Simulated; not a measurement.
# C₇H₅N₃: a spread of methods and bases

How do the results and run time of C₇H₅N₃ respond when the settings are drawn wide?

The runs use an electronic-structure code, Gaussian basis; the settings change from run to run.

## Step 1: The relaxed structure

An earlier PBE0-D4 in a triple-zeta def2 set relaxation fixed the geometry.

SMILES `C=CCC(C#N)(C#N)C#N`, 15 atoms, charge 0, spin multiplicity 1.

Atoms are counted from 1 here; the program's logs count them from 0.

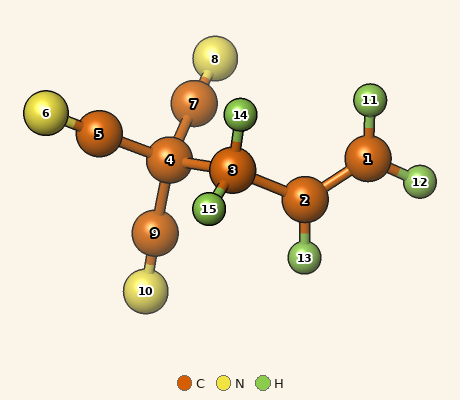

The structure; carbon orange, nitrogen yellow, hydrogen green; atoms are numbered from 1 in the order of the file.

## Step 2: SPW92/ANO-RCC-VTZP

This run has the search for lower states set to off.

in.yaml reads:

```yaml
crystal:
  periodic: [false, false, false]
  atoms:
    - {symbol: C, position_ang: [0.423126, -2.340814, 0.399403]}
    - {symbol: C, position_ang: [0.817205, -1.081941, 0.512945]}
    - {symbol: C, position_ang: [0.629267, -0.066803, -0.561340]}
    - {symbol: C, position_ang: [-0.413068, 1.035679, -0.164001]}
    - {symbol: C, position_ang: [-0.504003, 2.020290, -1.251302]}
    - {symbol: N, position_ang: [-0.538821, 2.759758, -2.127983]}
    - {symbol: C, position_ang: [-1.730151, 0.418128, 0.045776]}
    - {symbol: N, position_ang: [-2.744004, -0.099795, 0.186898]}
    - {symbol: C, position_ang: [0.021002, 1.709076, 1.068871]}
    - {symbol: N, position_ang: [0.401711, 2.208770, 2.028945]}
    - {symbol: H, position_ang: [-0.067175, -2.705694, -0.497382]}
    - {symbol: H, position_ang: [0.577763, -3.053104, 1.200612]}
    - {symbol: H, position_ang: [1.300692, -0.740716, 1.424489]}
    - {symbol: H, position_ang: [0.266407, -0.524527, -1.482960]}
    - {symbol: H, position_ang: [1.560038, 0.461695, -0.782971]}
basis:
  gaussian: {orbitals: ANO-RCC-VTZP}
hamiltonian: {xc: {name: SPW92}}
scf: {lower_state_search: off}
output: {forces: true}
```

On the command line:

```sh
dft run in.yaml --threads 2 --pin off --events-out ev --progress --plain --max-ram 32768MiB --backend cuda --devices 0, --max-vram 18GiB
```

Output, cut to the lines that bear on the results:

```text
Functional definition: SPW92
  name "SPW92"
  cite "Dirac, Proc. Camb. Phil. Soc. 26, 376 (1930) doi:10.1017/S0305004100016108"
  cite "Slater, Phys. Rev. 81, 385 (1951) doi:10.1103/PhysRev.81.385"
  cite "Perdew & Wang, Phys. Rev. B 45, 13244 (1992) doi:10.1103/PhysRevB.45.13244"
[...]
2423 factors; their error is unknown
[...]
mean field -11713.37588427 eV, -430.4586241357 hartree, gradient 8.8e-6 eV, S^2 0.000000; 0 other end points of the search recorded, 0 dependent functions left out
[...]
reference -11713.37594827 eV, -430.4586264875 hartree; 34, 34 occupied and 336, 336 virtual orbitals, 2423 factors
Total energy: -11713.37594827 eV, -430.4586264875 hartree
Relativity: scalar
Atom 0 at     0.423126    -2.340814     0.399403 Å, force     0.067874     0.248112     0.023330 eV/Å
Atom 1 at     0.817205    -1.081941     0.512945 Å, force    -0.208581     0.192522    -0.455849 eV/Å
Atom 2 at     0.629267    -0.066803    -0.561340 Å, force    -0.237274    -0.094050     0.568330 eV/Å
Atom 3 at    -0.413068     1.035679    -0.164001 Å, force    -0.076717     0.100806     0.022132 eV/Å
Atom 4 at    -0.504003     2.020290    -1.251302 Å, force     0.047110    -0.722469     0.835520 eV/Å
Atom 5 at    -0.538821     2.759758    -2.127983 Å, force    -0.017010     0.501065    -0.606241 eV/Å
Atom 6 at    -1.730151     0.418128     0.045776 Å, force     1.006384     0.453809    -0.134805 eV/Å
Atom 7 at    -2.744004    -0.099795     0.186898 Å, force    -0.697713    -0.366669     0.094252 eV/Å
Atom 8 at     0.021002     1.709076     1.068871 Å, force    -0.332618    -0.522564    -0.916991 eV/Å
Atom 9 at     0.401711     2.208770     2.028945 Å, force     0.271471     0.334562     0.662223 eV/Å
Atom 10 at    -0.067175    -2.705694    -0.497382 Å, force    -0.147811    -0.086579    -0.288493 eV/Å
Atom 11 at     0.577763    -3.053104     1.200612 Å, force     0.048850    -0.200714     0.238019 eV/Å
Atom 12 at     1.300692    -0.740716     1.424489 Å, force     0.146506     0.135507     0.290228 eV/Å
Atom 13 at     0.266407    -0.524527    -1.482960 Å, force    -0.130878    -0.151824    -0.274719 eV/Å
Atom 14 at     1.560038     0.461695    -0.782971 Å, force     0.260406     0.178486    -0.056937 eV/Å
Dipole moment:     0.532406    -0.678076    -0.138083 e Å
Checks for a lower state left out: stability, starts, cluster_reference, orbital_swaps, neighbouring_geometries, increment
```

Run time: 9.5 s. Hardware: 1 × H100 (card shared with other runs) with 2 threads of AMD EPYC 7R13, shared host; peak host memory 1.2 GiB.

Largest force 1.112 eV/Å, dipole 4.19 D.

## Step 3: wB97/def2-TZVPD

Options: a grid of angular degree 11, a point charge of 0.50 e beside it.

Changes to in.yaml since step 2:

```diff
@@ -19,5 +19,4 @@
 basis:
-  gaussian: {orbitals: ANO-RCC-VTZP}
-hamiltonian: {xc: {name: SPW92}}
-scf: {lower_state_search: off}
+  gaussian: {orbitals: def2-TZVPD, final_grid: {core_spheres: 5, valence_spheres: 4, degree: 11}, point_charges: [{charge: 0.50, position_ang: [4.372, -0.054, 0.043]}]}
+hamiltonian: {xc: {name: wB97}}
 output: {forces: true}
```

Launched as before.

Output, cut to the lines that bear on the results:

```text
Functional definition: wB97
  name "wB97"
  cite "Chai & Head-Gordon, J. Chem. Phys. 128, 084106 (2008) doi:10.1063/1.2834918"
  cite "Becke, J. Chem. Phys. 107, 8554 (1997) doi:10.1063/1.475007"
[...]
  # The coefficients of nought are those of the uniform gas.
[...]
      + integral(e_c_pw_opposite_spin*poly(b97_u_opposite, 1, cos1, cos2, cos3, cos4))
2010 factors; their error is unknown
825 factors; integrals over basis functions are off by at most 3.2e-5 eV
[...]
mean field -11809.16870816 eV, -433.9789454830 hartree, gradient 2.4e-5 eV, S^2 0.000000; 0 other end points of the search recorded, 0 dependent functions left out
[...]
reference -11809.16869792 eV, -433.9789451064 hartree; 34, 34 occupied and 381, 381 virtual orbitals, 2010 factors
Total energy: -11809.16869792 eV, -433.9789451064 hartree
[...]
Atom 5 at    -0.538821     2.759758    -2.127983 Å, force    -0.077801     0.036414     0.081744 eV/Å
Atom 6 at    -1.730151     0.418128     0.045776 Å, force    -0.282833    -0.233372     0.071011 eV/Å
Atom 7 at    -2.744004    -0.099795     0.186898 Å, force     0.024340     0.030889    -0.011890 eV/Å
Atom 8 at     0.021002     1.709076     1.068871 Å, force     0.085573     0.043149     0.337980 eV/Å
Atom 9 at     0.401711     2.208770     2.028945 Å, force     0.064942     0.059110    -0.061386 eV/Å
Atom 10 at    -0.067175    -2.705694    -0.497382 Å, force    -0.047605    -0.033043    -0.037287 eV/Å
Atom 11 at     0.577763    -3.053104     1.200612 Å, force    -0.011061    -0.028811     0.051179 eV/Å
Atom 12 at     1.300692    -0.740716     1.424489 Å, force    -0.007913     0.013544     0.131498 eV/Å
Atom 13 at     0.266407    -0.524527    -1.482960 Å, force     0.033018     0.011382    -0.067420 eV/Å
Atom 14 at     1.560038     0.461695    -0.782971 Å, force     0.024827     0.040296    -0.047577 eV/Å
Dipole moment:     0.285864    -0.681439    -0.144749 e Å
```

Wall time 8 s (1 × H100 (card shared with other runs) with 2 threads of AMD EPYC 7R13, shared host); peak host memory 0.98 GiB.

Largest force 0.381 eV/Å, dipole 3.62 D.

## Step 4: CAM-B3LYP/cc-pVTZ

Options: density fitting with def2-universal-jkfit, finite nuclei.

Changes to in.yaml since step 3:

```diff
@@ -19,4 +19,3 @@
 basis:
-  gaussian: {orbitals: def2-TZVPD, final_grid: {core_spheres: 5, valence_spheres: 4, degree: 11}, point_charges: [{charge: 0.50, position_ang: [4.372, -0.054, 0.043]}]}
-hamiltonian: {xc: {name: wB97}}
-output: {forces: true}
+  gaussian: {orbitals: cc-pVTZ, fitting: {mean_field: def2-universal-jkfit}, nuclear_model: gaussian}
+hamiltonian: {xc: {name: CAM-B3LYP}}
```

Launched as before.

Output, cut to the lines that bear on the results:

```text
Functional definition: CAM-B3LYP
  name "CAM-B3LYP"
  cite "Yanai, Tew & Handy, Chem. Phys. Lett. 393, 51 (2004) doi:10.1016/j.cplett.2004.06.011"
  cite "Iikura, Tsuneda, Yanai & Hirao, J. Chem. Phys. 115, 3540 (2001) doi:10.1063/1.1383587"
  cite "Becke, Phys. Rev. A 38, 3098 (1988) doi:10.1103/PhysRevA.38.3098"
  cite "Lee, Yang & Parr, Phys. Rev. B 37, 785 (1988) doi:10.1103/PhysRevB.37.785"
  cite "Vosko, Wilk & Nusair, Can. J. Phys. 58, 1200 (1980) doi:10.1139/p80-159"
[...]
  # Exact exchange under (alpha + beta erf(omega r))/r, Becke's under what is left of 1/r.
[...]
846 factors; integrals over basis functions are off by at most 9.0e-1 eV
846 factors; integrals over basis functions are off by at most 1.6e-6 eV
[...]
mean field -11805.08027276 eV, -433.8286982532 hartree, gradient 8.2e-5 eV, S^2 0.000000; 0 other end points of the search recorded, 0 dependent functions left out
reference -11805.08041175 eV, -433.8287033608 hartree; 34, 34 occupied and 336, 336 virtual orbitals, 846 factors
Total energy: -11805.08041175 eV, -433.8287033608 hartree
```

It took 4.7 s on 1 × H100 (card shared with other runs) with 2 threads of AMD EPYC 7R13, shared host; peak host memory 0.82 GiB.

## Step 5: B2PLYP/ANO-RCC-VTZP

Set apart from the defaults: atoms shaken by 0.03 Å, high accuracy.

in.yaml reads:

```yaml
crystal:
  periodic: [false, false, false]
  atoms:
    - {symbol: C, position_ang: [0.407000, -2.354935, 0.379527]}
    - {symbol: C, position_ang: [0.795170, -1.076994, 0.530406]}
    - {symbol: C, position_ang: [0.622631, -0.088509, -0.580390]}
    - {symbol: C, position_ang: [-0.416392, 1.109424, -0.176797]}
    - {symbol: C, position_ang: [-0.553501, 2.002849, -1.233782]}
    - {symbol: N, position_ang: [-0.501921, 2.803068, -2.133561]}
    - {symbol: C, position_ang: [-1.784367, 0.413993, 0.051813]}
    - {symbol: N, position_ang: [-2.724019, -0.136929, 0.157286]}
    - {symbol: C, position_ang: [-0.010926, 1.737290, 0.990514]}
    - {symbol: N, position_ang: [0.435125, 2.155267, 2.012246]}
    - {symbol: H, position_ang: [-0.059611, -2.715672, -0.529401]}
    - {symbol: H, position_ang: [0.594350, -3.015490, 1.186214]}
    - {symbol: H, position_ang: [1.330563, -0.802957, 1.383745]}
    - {symbol: H, position_ang: [0.294694, -0.507463, -1.511128]}
    - {symbol: H, position_ang: [1.562133, 0.467584, -0.759271]}
basis:
  gaussian: {orbitals: ANO-RCC-VTZP}
hamiltonian: {xc: {name: B2PLYP}}
accuracy: high
```

Same command.

Output, cut to the lines that bear on the results:

```text
Functional definition: B2PLYP
  name "B2PLYP"
  cite "Grimme, J. Chem. Phys. 124, 034108 (2006) doi:10.1063/1.2148954"
  cite "Becke, Phys. Rev. A 38, 3098 (1988) doi:10.1103/PhysRevA.38.3098"
  cite "Lee, Yang & Parr, Phys. Rev. B 37, 785 (1988) doi:10.1103/PhysRevB.37.785"
[...]
6928 factors; integrals over basis functions are off by at most 3.2e-9 eV
[...]
mean field -11791.81661470 eV, -433.3412678099 hartree, gradient 5.1e-8 eV, S^2 0.000000; 0 other end points of the search recorded, 0 dependent functions left out
10 core orbitals not correlated: weight in the atoms' cores, before any rotation towards them, 1.000 or more for the frozen orbitals, at most 0.000 for the correlated occupied ones
reference -11791.81665022 eV, -433.3412691153 hartree; 24, 24 occupied and 336, 336 virtual orbitals, 6928 factors
second order -56.82448583 eV of doubles, -0.00000000 eV of singles
Total energy: -11807.15926140 eV, -433.9050996764 hartree
Relativity: scalar
```

Run time: 85 s. Hardware: 1 × H100 (card shared with other runs) with 2 threads of AMD EPYC 7R13, shared host; peak host memory 5.3 GiB.

## Step 6: revPBE/6-31G

Set apart from the defaults: atoms shaken by 0.03 Å, D3(BJ) with three-body dispersion, relativity set to none, high accuracy.

in.yaml reads:

```yaml
crystal:
  periodic: [false, false, false]
  atoms:
    - {symbol: C, position_ang: [0.389962, -2.326198, 0.352840]}
    - {symbol: C, position_ang: [0.827735, -1.072832, 0.500039]}
    - {symbol: C, position_ang: [0.590894, -0.088444, -0.498979]}
    - {symbol: C, position_ang: [-0.429101, 1.025265, -0.208884]}
    - {symbol: C, position_ang: [-0.445647, 2.025070, -1.195878]}
    - {symbol: N, position_ang: [-0.512224, 2.774653, -2.121212]}
    - {symbol: C, position_ang: [-1.675311, 0.403431, 0.015285]}
    - {symbol: N, position_ang: [-2.735479, -0.086994, 0.233980]}
    - {symbol: C, position_ang: [0.019848, 1.690162, 1.124753]}
    - {symbol: N, position_ang: [0.434757, 2.247193, 2.063108]}
    - {symbol: H, position_ang: [-0.026209, -2.609410, -0.464715]}
    - {symbol: H, position_ang: [0.568609, -3.069049, 1.173695]}
    - {symbol: H, position_ang: [1.288683, -0.716813, 1.446443]}
    - {symbol: H, position_ang: [0.284091, -0.543186, -1.469543]}
    - {symbol: H, position_ang: [1.559318, 0.503053, -0.819168]}
basis:
  gaussian: {orbitals: 6-31G}
hamiltonian: {xc: {name: revPBE}, dispersion: d3bjatm, pseudopotentials: {relativity: none}}
accuracy: high
output: {forces: true}
```

On the command line:

```sh
dft run in.yaml --threads 2 --pin off --events-out ev --progress --plain --max-ram 32768MiB --backend cpu
```

Output, cut to the lines that bear on the results:

```text
Functional definition: revPBE
  name "revPBE"
  cite "Zhang & Yang, Phys. Rev. Lett. 80, 890 (1998) doi:10.1103/PhysRevLett.80.890"
  cite "Perdew, Burke & Ernzerhof, Phys. Rev. Lett. 77, 3865 (1996) doi:10.1103/PhysRevLett.77.3865"
[...]
2690 factors; integrals over basis functions are off by at most 1.2e-8 eV
[...]
mean field -11799.83735517 eV, -433.6360245856 hartree, gradient 2.0e-8 eV, S^2 0.000000; 0 other end points of the search recorded, 0 dependent functions left out
[...]
reference -11799.83735866 eV, -433.6360247138 hartree; 34, 34 occupied and 66, 66 virtual orbitals, 2690 factors
Total energy: -11800.97397728 eV, -433.6777946776 hartree
Atom 0 at     0.389962    -2.326198     0.352840 Å, force     3.264399     0.597694     6.581229 eV/Å
Atom 1 at     0.827735    -1.072832     0.500039 Å, force     0.277168    -0.533482     2.536302 eV/Å
[...]
Atom 5 at    -0.512224     2.774653    -2.121212 Å, force     0.166775    -0.405518     0.723537 eV/Å
Atom 6 at    -1.675311     0.403431     0.015285 Å, force    -3.277893    -0.868177     0.522408 eV/Å
Atom 7 at    -2.735479    -0.086994     0.233980 Å, force     0.434418     0.010478    -0.145211 eV/Å
Atom 8 at     0.019848     1.690162     1.124753 Å, force    -0.982397    -1.130407    -2.584931 eV/Å
Atom 9 at     0.434757     2.247193     2.063108 Å, force     0.715487     0.904614     1.773954 eV/Å
Atom 10 at    -0.026209    -2.609410    -0.464715 Å, force    -3.075808    -2.229665    -5.692149 eV/Å
Atom 11 at     0.568609    -3.069049     1.173695 Å, force    -0.257232     0.454534    -0.764872 eV/Å
Atom 12 at     1.288683    -0.716813     1.446443 Å, force    -0.099165    -0.322811    -0.370952 eV/Å
Atom 13 at     0.284091    -0.543186    -1.469543 Å, force    -0.129922     0.011393     0.283651 eV/Å
Atom 14 at     1.559318     0.503053    -0.819168 Å, force    -1.181951    -0.932592     0.725009 eV/Å
Dipole moment:     0.468799    -0.649107    -0.180065 e Å
```

It took 8.5 s on 2 threads of AMD EPYC 7R13, shared host; peak memory 0.37 GiB.

Largest force 7.371 eV/Å, dipole 3.94 D.

[end of part 1 of 2]
